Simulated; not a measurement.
# Geometry relaxation, with input and output: Cd8Ag27Se8 (part 1 of 5)

Cd8Ag27Se8 (interface cell, 43 atoms in the cell), computed with DFT PBE, scalar-relativistic, plane waves, PAW, no spin polarisation.

The structure derives from a Materials Project entry. It belongs to a series of runs on one base structure; here: film shifted by (0.5, 0.5) in the plane.

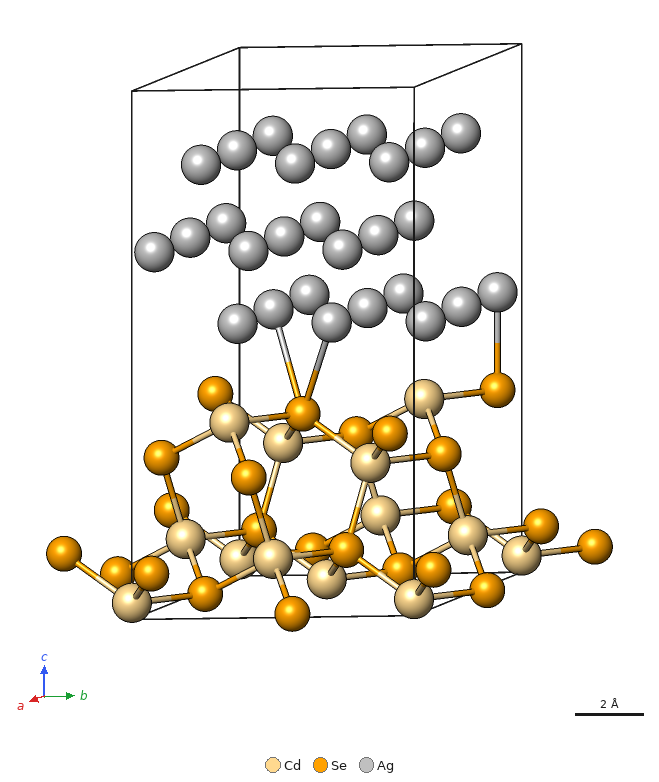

The input geometry (ball-and-stick view of the cell of the calculation, seen slightly off an axis; bonded neighbours outside the cell are drawn too). An atom can appear more than once, as a periodic image.

## Input
```yaml
crystal:
  lattice:
    - [8.3906629079, 0.0, 0.0]
    - [-3.8088417573, 7.4763593079, 0.0]
    - [0.0, 0.0, 15.8859692681]
  atoms:
    - { symbol: Cd, position: [0.4999835607, 0.5000164393, 0.0314743149] }
    - { symbol: Cd, position: [-1.64393e-05, 1.64393e-05, 0.0314743149] }
    - { symbol: Se, position: [-0.1879135608, 0.1879135607, 0.0314743149] }
    - { symbol: Se, position: [0.3120864392, -0.3120864392, 0.0314743149] }
    - { symbol: Cd, position: [0.4999835607, 1.64392e-05, 0.1111448739] }
    - { symbol: Cd, position: [-1.64393e-05, 0.5000164392, 0.1111448739] }
    - { symbol: Se, position: [0.3120864393, 0.1879135608, 0.1111448739] }
    - { symbol: Se, position: [-0.1879135608, -0.3120864393, 0.1111448739] }
    - { symbol: Cd, position: [0.2499835607, 0.2500164392, 0.2704859919] }
    - { symbol: Cd, position: [-0.2500164393, -0.2499835608, 0.2704859919] }
    - { symbol: Se, position: [-0.4379135608, -0.0620864393, 0.2704859919] }
    - { symbol: Se, position: [0.0620864392, -0.5620864392, 0.2704859919] }
    - { symbol: Cd, position: [0.2499835607, -0.2499835608, 0.3501565509] }
    - { symbol: Cd, position: [-0.2500164393, 0.2500164392, 0.3501565509] }
    - { symbol: Se, position: [0.0620864392, -0.0620864393, 0.3501565509] }
    - { symbol: Se, position: [-0.4379135608, -0.5620864393, 0.3501565509] }
    - { symbol: Ag, position: [0.0620864392, -0.0620864393, 0.5352255228] }
    - { symbol: Ag, position: [0.3954197726, -0.0620864393, 0.5352255228] }
    - { symbol: Ag, position: [0.7287531059, -0.0620864393, 0.5352255228] }
    - { symbol: Ag, position: [0.0620864393, -0.3954197726, 0.5352255228] }
    - { symbol: Ag, position: [0.3954197726, -0.3954197726, 0.5352255228] }
    - { symbol: Ag, position: [0.7287531059, -0.3954197726, 0.5352255228] }
    - { symbol: Ag, position: [0.0620864393, -0.7287531059, 0.5352255228] }
    - { symbol: Ag, position: [0.3954197726, -0.7287531059, 0.5352255228] }
    - { symbol: Ag, position: [0.7287531059, -0.7287531059, 0.5352255228] }
    - { symbol: Ag, position: [-0.057674365, 0.057674365, 0.6898712035] }
    - { symbol: Ag, position: [0.2756589683, 0.057674365, 0.6898712035] }
    - { symbol: Ag, position: [0.6089923017, 0.057674365, 0.6898712035] }
    - { symbol: Ag, position: [-0.057674365, -0.2756589683, 0.6898712035] }
    - { symbol: Ag, position: [0.2756589683, -0.2756589683, 0.6898712035] }
    - { symbol: Ag, position: [0.6089923017, -0.2756589683, 0.6898712035] }
    - { symbol: Ag, position: [-0.057674365, -0.6089923017, 0.6898712035] }
    - { symbol: Ag, position: [0.2756589683, -0.6089923017, 0.6898712035] }
    - { symbol: Ag, position: [0.6089923017, -0.6089923017, 0.6898712035] }
    - { symbol: Ag, position: [-0.1774351692, 0.1774351692, 0.8445168842] }
    - { symbol: Ag, position: [0.1558981641, 0.1774351692, 0.8445168842] }
    - { symbol: Ag, position: [0.4892314974, 0.1774351692, 0.8445168842] }
    - { symbol: Ag, position: [-0.1774351692, -0.1558981641, 0.8445168842] }
    - { symbol: Ag, position: [0.1558981641, -0.1558981641, 0.8445168842] }
    - { symbol: Ag, position: [0.4892314974, -0.1558981641, 0.8445168842] }
    - { symbol: Ag, position: [-0.1774351692, -0.4892314974, 0.8445168842] }
    - { symbol: Ag, position: [0.1558981641, -0.4892314974, 0.8445168842] }
    - { symbol: Ag, position: [0.4892314974, -0.4892314974, 0.8445168842] }
basis:
  ecutwfc: 420
kpoints:
  mp_grid: { grid: [5, 5, 2] }
hamiltonian:
  xc: pbe
scf:
  occupations: { method: gaussian, width: 0.1 }
output:
  forces: true
  stress: true
  eigenvalues: true
  populations: true
  write_density: true
  write_potential: true
  elf: true
  volumetric_format: npy
relax:
  adjacent_minimum: "off"
  f_tol: 0.02
  max_steps: 70
  cell: { fix: [a, b, gamma, alpha, beta], stress_tol: 0.15 }
```

Command:
```bash
dft run input.yaml --threads 8 --pin off --max-ram 20480MiB --backend cpu --events-out ev --progress --plain --runs-dir out
```

## Output
```
Engine: dft, x86_64-unknown-linux-gnu
Pseudopotentials: kind: paw
Pseudopotential: Cd, paw, valence charge 20, recommended cutoff 420 eV (normal), Cd.paw
Pseudopotential: Se, paw, valence charge 16, recommended cutoff 420 eV (normal), Se.paw
Pseudopotential: Ag, paw, valence charge 19, recommended cutoff 420 eV (normal), Ag.paw
Functional definition: PBE
  parameter kappa = 0.804
  parameter beta = 0.06672455060314922
  exchange = pbe_x(kappa = kappa, mu = beta*pi^2/3)
  correlation = pbe_c(beta = beta)
Crystal: 43 atoms, lattice volume = 996.552 Å³
Basis set: ecut = 420 eV, 19413 PW (Γ), exchange–correlation on 120×120×216 points (8 copies of the dense FFT grid, shifted against one another)
Bands: 481, of which v1, the nominal top of the filled ones, is band 401 counted from 1 (400 counted from 0)
Symmetry: 2 space group operations
Space group: Cm (ITA 8), of the structure as read, at distance tolerance 1.0e-4 Å
k-points: 18 of 50 (time reversal used)
Non-local potential: Cd, projectors of the file, l = 0: 3, l = 1: 2, l = 2: 2, l = 3: 1
Non-local potential: Se, projectors of the file, l = 0: 2, l = 1: 2, l = 2: 3, l = 3: 1
Non-local potential: Ag, projectors of the file, l = 0: 3, l = 1: 2, l = 2: 2, l = 3: 1
PAW form: soft (Blöchl's): semilocal exchange-correlation on the pseudo side does not see the compensation charge
PAW one-centre angular grid: Cd, 590 points (default); XC on 64 Gauss nodes
PAW one-centre angular grid: Se, 590 points (default); XC on 64 Gauss nodes
PAW one-centre angular grid: Ag, 590 points (default); XC on 64 Gauss nodes
Initial density: superposition of atomic densities (neutral atoms: chi_scale 0, normalization atom), corrected by the library's trained network
Initial wavefunctions: pseudopotential atomic-orbital guess
Functional: x = pbe(κ = 0.804, μ = 0.2195149727645171), c = pbe(β = 0.06672455060314922)
SCF iter   1: F=—  HF=-314736.791277 eV  |F-HF|=—  |Δ(HF+E_count)|=         —  Δρ=1.49e-3  dr2=6.67e-2  ethr=1.77e-3  ⟨swp⟩=5.0  Hψ=27305  notcnv=0  defer=682
preconditioner: auto → LDOS  [metal: Δε(μ)=0.029 eV  Ē_g=10.328 eV  σ=0.100 eV  W_gap=0.16  n_scr=314 (ndim 8)  ℏωp=24.7 eV  f_vac=0.148  D(μ)=12.99/eV (n_scr^D=58)  β→1.0]
SCF iter   2: F=—  HF=-314736.794841 eV  |F-HF|=—  |Δ(HF+E_count)|=   3.56e-3  Δρ=1.24e-3  dr2=2.89e-2  ethr=8.33e-6  ⟨swp⟩=2.0  Hψ=13949  notcnv=0  defer=899
SCF iter   3: F=—  HF=-314736.789106 eV  |F-HF|=—  |Δ(HF+E_count)|=   5.73e-3  Δρ=4.62e-4  dr2=4.76e-3  ethr=3.61e-6  ⟨swp⟩=2.1  Hψ=12772  notcnv=0  defer=899
SCF iter   4: F=—  HF=-314736.788339 eV  |F-HF|=—  |Δ(HF+E_count)|=   7.68e-4  Δρ=1.21e-4  dr2=5.43e-4  ethr=5.95e-7  ⟨swp⟩=2.0  Hψ=11963  notcnv=0  defer=899
SCF iter   5: F=—  HF=-314736.788261 eV  |F-HF|=—  |Δ(HF+E_count)|=   7.78e-5  Δρ=6.36e-5  dr2=1.16e-4  ethr=6.77e-8  ⟨swp⟩=2.1  Hψ=13130  notcnv=0  defer=899
SCF iter   6: F=—  HF=-314736.788291 eV  |F-HF|=—  |Δ(HF+E_count)|=   2.98e-5  Δρ=1.99e-5  dr2=7.60e-6  ethr=1.44e-8  ⟨swp⟩=2.0  Hψ=14267  notcnv=0  defer=899
SCF iter   7: F=—  HF=-314736.787263 eV  |F-HF|=—  |Δ(HF+E_count)|=   1.03e-3  Δρ=9.32e-6  dr2=1.10e-6  ethr=9.49e-10  ⟨swp⟩=2.0  Hψ=14265  notcnv=0  defer=899
SCF iter   8: F=-314736.787263 eV  HF=-314736.787263 eV  |F-HF|=2.37e-8  |Δ(HF+E_count)|=   1.47e-7  Δρ=2.54e-6  dr2=8.04e-8  ethr=1.25e-11  ⟨swp⟩=12.1  Hψ=66264  notcnv=0
SCF 1 converged in 8 iterations: F = -314736.787263 eV  dr2 = 8.04e-8
  greatest PAW one-centre occupation: 1.000 electrons in one spin orbital (limit 2), on the Ag atom at site 42 (counted from 0), in its partial waves of l = 0
relax step   1: F+E_penalty+E_count = -314736.78726312 eV  Δ(F+E_penalty+E_count) = +0.000e0 eV  max|allowed force component| = 4.523e-1 eV/Å  Δτ_max = 0.0000 Å  P = +0.761 GPa  Ω = 996.552 Å³  fix = [a, b, alpha, beta, gamma]  reactions: a +2.035, b +2.035 GPa; alpha +0.048, beta -0.048, gamma +0.628 GPa/rad  (8 SCF iters, dr2 threshold 1.00e-7 eV, accepted)
Crystal: 43 atoms, lattice volume = 960.232 Å³
Basis set: ecut = 420 eV, 18727 PW (Γ), exchange–correlation on 120×120×216 points (8 copies of the dense FFT grid, shifted against one another)
Initial density: handed on by an earlier stage of this run
Initial wavefunctions: those handed on with the density
iter 1 solved again at ethr=1.44e-4 eV; its pass at ethr=3.10e-3 eV (dr2=1.15e0 eV) is discarded
SCF iter   1: F=—  HF=-314737.881334 eV  |F-HF|=—  |Δ(HF+E_count)|=         —  Δρ=9.68e-3  dr2=1.16e0  ethr=1.44e-4  ⟨swp⟩=3.0  Hψ=43360  notcnv=0
preconditioner: auto → LDOS  [metal: Δε(μ)=0.002 eV  Ē_g=10.468 eV  σ=0.100 eV  W_gap=0.01  n_scr=308 (ndim 8)  ℏωp=25.2 eV  f_vac=0.132  D(μ)=15.39/eV (n_scr^D=76)  β→1.0]
SCF iter   2: F=—  HF=-314737.760326 eV  |F-HF|=—  |Δ(HF+E_count)|=   1.21e-1  Δρ=6.64e-3  dr2=7.44e-1  ethr=1.44e-4  ⟨swp⟩=3.3  Hψ=18089  notcnv=0
SCF iter   3: F=—  HF=-314737.562360 eV  |F-HF|=—  |Δ(HF+E_count)|=   1.98e-1  Δρ=1.59e-3  dr2=6.01e-2  ethr=9.29e-5  ⟨swp⟩=2.1  Hψ=14806  notcnv=0  defer=283
SCF iter   4: F=—  HF=-314737.553868 eV  |F-HF|=—  |Δ(HF+E_count)|=   8.49e-3  Δρ=1.04e-3  dr2=1.67e-2  ethr=7.51e-6  ⟨swp⟩=2.0  Hψ=16613  notcnv=0  defer=283
SCF iter   5: F=—  HF=-314737.550356 eV  |F-HF|=—  |Δ(HF+E_count)|=   3.51e-3  Δρ=2.80e-4  dr2=1.54e-3  ethr=2.08e-6  ⟨swp⟩=2.1  Hψ=13093  notcnv=0  defer=283
SCF iter   6: F=—  HF=-314737.549061 eV  |F-HF|=—  |Δ(HF+E_count)|=   1.29e-3  Δρ=1.25e-4  dr2=2.47e-4  ethr=1.93e-7  ⟨swp⟩=2.0  Hψ=13497  notcnv=0  defer=283
SCF iter   7: F=—  HF=-314737.549040 eV  |F-HF|=—  |Δ(HF+E_count)|=   2.16e-5  Δρ=4.44e-5  dr2=2.60e-5  ethr=3.08e-8  ⟨swp⟩=2.0  Hψ=14511  notcnv=0  defer=283
SCF iter   8: F=—  HF=-314737.549041 eV  |F-HF|=—  |Δ(HF+E_count)|=   9.94e-7  Δρ=2.25e-5  dr2=5.92e-6  ethr=3.24e-9  ⟨swp⟩=2.0  Hψ=14444  notcnv=0  defer=283
SCF iter   9: F=-314737.549039 eV  HF=-314737.549040 eV  |F-HF|=3.75e-7  |Δ(HF+E_count)|=   7.39e-7  Δρ=5.87e-6  dr2=6.10e-7  ethr=5.37e-10  ⟨swp⟩=13.0  Hψ=81913  notcnv=0
SCF 2 converged in 9 iterations: F = -314737.549039 eV  dr2 = 6.10e-7
[... from here on the iterations of each SCF are left out, up to the last one ...]
relax step   2: F+E_penalty+E_count = -314737.54903949 eV  Δ(F+E_penalty+E_count) = -7.618e-1 eV  max|allowed force component| = 3.017e-1 eV/Å  Δτ_max = 0.1972 Å  P = +1.803 GPa  Ω = 960.232 Å³  energy of the carried Pulay correction = +1.110e-2 eV  fix = [a, b, alpha, beta, gamma]  reactions: a +2.824, b +2.824 GPa; alpha +0.020, beta -0.020, gamma +0.283 GPa/rad  (9 SCF iters, dr2 threshold 4.30e-6 eV, accepted)
[... from here on the SCF iterations and repeated set-up lines of each step are left out, up to the last step ...]
SCF 3 converged in 8 iterations: F = -314737.723779 eV  dr2 = 1.36e-6
relax step   3: F+E_penalty+E_count = -314737.72377946 eV  Δ(F+E_penalty+E_count) = -1.747e-1 eV  max|allowed force component| = 3.801e-1 eV/Å  Δτ_max = 0.1962 Å  P = +2.456 GPa  Ω = 940.142 Å³  energy of the carried Pulay correction = +1.745e-2 eV  fix = [a, b, alpha, beta, gamma]  reactions: a +3.123, b +3.123 GPa; alpha -0.044, beta +0.044, gamma -0.004 GPa/rad  (8 SCF iters, dr2 threshold 4.30e-6 eV, accepted)
SCF 4 converged in 7 iterations: F = -314737.933581 eV  dr2 = 2.61e-6
relax step   4: F+E_penalty+E_count = -314737.93358115 eV  Δ(F+E_penalty+E_count) = -2.098e-1 eV  max|allowed force component| = 2.476e-1 eV/Å  Δτ_max = 0.2000 Å  P = +2.182 GPa  Ω = 941.107 Å³  energy of the carried Pulay correction = +1.714e-2 eV  fix = [a, b, alpha, beta, gamma]  reactions: a +2.928, b +2.928 GPa; alpha -0.025, beta +0.025, gamma +0.112 GPa/rad  (7 SCF iters, dr2 threshold 4.30e-6 eV, accepted)
SCF 5 converged in 7 iterations: F = -314738.105223 eV  dr2 = 2.64e-6
relax step   5: F+E_penalty+E_count = -314738.10522298 eV  Δ(F+E_penalty+E_count) = -1.716e-1 eV  max|allowed force component| = 8.153e-2 eV/Å  Δτ_max = 0.1948 Å  P = +1.759 GPa  Ω = 945.297 Å³  energy of the carried Pulay correction = +1.581e-2 eV  fix = [a, b, alpha, beta, gamma]  reactions: a +2.608, b +2.608 GPa; alpha -0.023, beta +0.023, gamma +0.283 GPa/rad  (7 SCF iters, dr2 threshold 3.83e-6 eV, accepted)
SCF 6 converged in 8 iterations: F = -314738.295192 eV  dr2 = 2.31e-7
relax step   6: F+E_penalty+E_count = -314738.29519174 eV  Δ(F+E_penalty+E_count) = -1.900e-1 eV  max|allowed force component| = 1.408e-1 eV/Å  Δτ_max = 0.2000 Å  P = +1.448 GPa  Ω = 946.583 Å³  energy of the carried Pulay correction = +1.540e-2 eV  fix = [a, b, alpha, beta, gamma]  reactions: a +2.151, b +2.151 GPa; alpha -0.083, beta +0.083, gamma +0.304 GPa/rad  (8 SCF iters, dr2 threshold 4.15e-7 eV, accepted)
SCF 7 converged in 8 iterations: F = -314738.328334 eV  dr2 = 1.59e-7
relax step   7: F+E_penalty+E_count = -314738.32833430 eV  Δ(F+E_penalty+E_count) = -3.314e-2 eV  max|allowed force component| = 5.691e-1 eV/Å  Δτ_max = 0.1948 Å  P = +1.368 GPa  Ω = 944.947 Å³  energy of the carried Pulay correction = +1.592e-2 eV  fix = [a, b, alpha, beta, gamma]  reactions: a +1.775, b +1.775 GPa; alpha -0.137, beta +0.137, gamma +0.269 GPa/rad  (8 SCF iters, dr2 threshold 1.24e-6 eV, accepted)
SCF 8 converged in 7 iterations: F = -314738.692113 eV  dr2 = 1.10e-6
relax step   8: F+E_penalty+E_count = -314738.69211269 eV  Δ(F+E_penalty+E_count) = -3.638e-1 eV  max|allowed force component| = 2.400e-1 eV/Å  Δτ_max = 0.1911 Å  P = +0.637 GPa  Ω = 953.562 Å³  energy of the carried Pulay correction = +1.319e-2 eV  fix = [a, b, alpha, beta, gamma]  reactions: a +0.984, b +0.984 GPa; alpha -0.125, beta +0.125, gamma +0.381 GPa/rad  (7 SCF iters, dr2 threshold 4.30e-6 eV, accepted)
SCF 9 converged in 7 iterations: F = -314738.856962 eV  dr2 = 5.80e-7
relax step   9: F+E_penalty+E_count = -314738.85696156 eV  Δ(F+E_penalty+E_count) = -1.648e-1 eV  max|allowed force component| = 8.281e-2 eV/Å  Δτ_max = 0.2000 Å  P = +0.349 GPa  Ω = 953.534 Å³  energy of the carried Pulay correction = +1.320e-2 eV  fix = [a, b, alpha, beta, gamma]  reactions: a +0.530, b +0.530 GPa; alpha -0.002, beta +0.002, gamma +0.405 GPa/rad  (7 SCF iters, dr2 threshold 3.60e-6 eV, accepted)
SCF 10 converged in 8 iterations: F = -314738.909057 eV  dr2 = 3.06e-7
relax step  10: F+E_penalty+E_count = -314738.90905671 eV  Δ(F+E_penalty+E_count) = -5.210e-2 eV  max|allowed force component| = 9.512e-2 eV/Å  Δτ_max = 0.2000 Å  P = +0.196 GPa  Ω = 950.657 Å³  energy of the carried Pulay correction = +1.411e-2 eV  fix = [a, b, alpha, beta, gamma]  reactions: a +0.297, b +0.297 GPa; alpha +0.043, beta -0.043, gamma +0.361 GPa/rad  (8 SCF iters, dr2 threshold 4.29e-7 eV, accepted)
SCF 11 converged in 7 iterations: F = -314738.934094 eV  dr2 = 5.20e-7
relax step  11: F+E_penalty+E_count = -314738.93409407 eV  Δ(F+E_penalty+E_count) = -2.504e-2 eV  max|allowed force component| = 7.379e-2 eV/Å  Δτ_max = 0.1129 Å  P = +0.135 GPa  Ω = 949.574 Å³  energy of the carried Pulay correction = +1.445e-2 eV  fix = [a, b, alpha, beta, gamma]  reactions: a +0.180, b +0.180 GPa; alpha +0.109, beta -0.109, gamma +0.398 GPa/rad  (7 SCF iters, dr2 threshold 5.65e-7 eV, accepted)
SCF 12 converged in 7 iterations: F = -314738.945405 eV  dr2 = 2.60e-7
relax step  12: F+E_penalty+E_count = -314738.94540489 eV  Δ(F+E_penalty+E_count) = -1.131e-2 eV  max|allowed force component| = 8.980e-2 eV/Å  Δτ_max = 0.0683 Å  P = +0.080 GPa  Ω = 949.221 Å³  energy of the carried Pulay correction = +1.456e-2 eV  fix = [a, b, alpha, beta, gamma]  reactions: a +0.109, b +0.109 GPa; alpha +0.127, beta -0.127, gamma +0.412 GPa/rad  (7 SCF iters, dr2 threshold 3.40e-7 eV, accepted)
SCF 13 converged in 8 iterations: F = -314738.958003 eV  dr2 = 8.14e-8
relax step  13: F+E_penalty+E_count = -314738.95800287 eV  Δ(F+E_penalty+E_count) = -1.260e-2 eV  max|allowed force component| = 5.746e-2 eV/Å  Δτ_max = 0.0971 Å  P = +0.061 GPa  Ω = 947.396 Å³  energy of the carried Pulay correction = +1.514e-2 eV  fix = [a, b, alpha, beta, gamma]  reactions: a +0.079, b +0.079 GPa; alpha +0.132, beta -0.132, gamma +0.354 GPa/rad  (8 SCF iters, dr2 threshold 5.04e-7 eV, accepted)
SCF 14 converged in 8 iterations: F = -314738.961492 eV  dr2 = 2.86e-8
relax step  14: F+E_penalty+E_count = -314738.96149177 eV  Δ(F+E_penalty+E_count) = -3.489e-3 eV  max|allowed force component| = 6.138e-2 eV/Å  Δτ_max = 0.0721 Å  P = +0.003 GPa  Ω = 947.605 Å³  energy of the carried Pulay correction = +1.507e-2 eV  fix = [a, b, alpha, beta, gamma]  reactions: a +0.007, b +0.007 GPa; alpha +0.173, beta -0.173, gamma +0.400 GPa/rad  (8 SCF iters, dr2 threshold 2.06e-7 eV, accepted)
SCF 15 converged in 7 iterations: F = -314738.960323 eV  dr2 = 7.64e-8
relax step  15: F+E_penalty+E_count = -314738.96032322 eV  Δ(F+E_penalty+E_count) = +1.169e-3 eV  max|allowed force component| = 7.677e-2 eV/Å  Δτ_max = 0.0435 Å  P = -0.031 GPa  Ω = 948.697 Å³  energy of the carried Pulay correction = +1.473e-2 eV  fix = [a, b, alpha, beta, gamma]  (7 SCF iters, dr2 threshold 2.35e-7 eV, rejected (line search))
SCF 16 converged in 9 iterations: F = -314738.965405 eV  dr2 = 8.87e-10
relax step  16: F+E_penalty+E_count = -314738.96540457 eV  Δ(F+E_penalty+E_count) = -3.913e-3 eV  max|allowed force component| = 8.100e-3 eV/Å  Δτ_max = 0.0218 Å  P = +0.000 GPa  Ω = 947.696 Å³  energy of the carried Pulay correction = +1.504e-2 eV  fix = [a, b, alpha, beta, gamma]  reactions: a +0.003, b +0.003 GPa; alpha +0.180, beta -0.180, gamma +0.397 GPa/rad  (9 SCF iters, accepted)
Initial wavefunctions: pseudopotential atomic-orbital guess (no wavefunctions were taken with the density)
iter 1 solved again at ethr=2.28e-8 eV; its pass at ethr=3.10e-3 eV (dr2=1.83e-4 eV) is discarded
```

Cost: the PBE cell relaxation behind this (43 atoms in its input) took 28 min on 8 threads of AMD EPYC 9R45 (Zen 5), with a peak memory of 14 GiB. The host was shared with other jobs. The program was a development build.
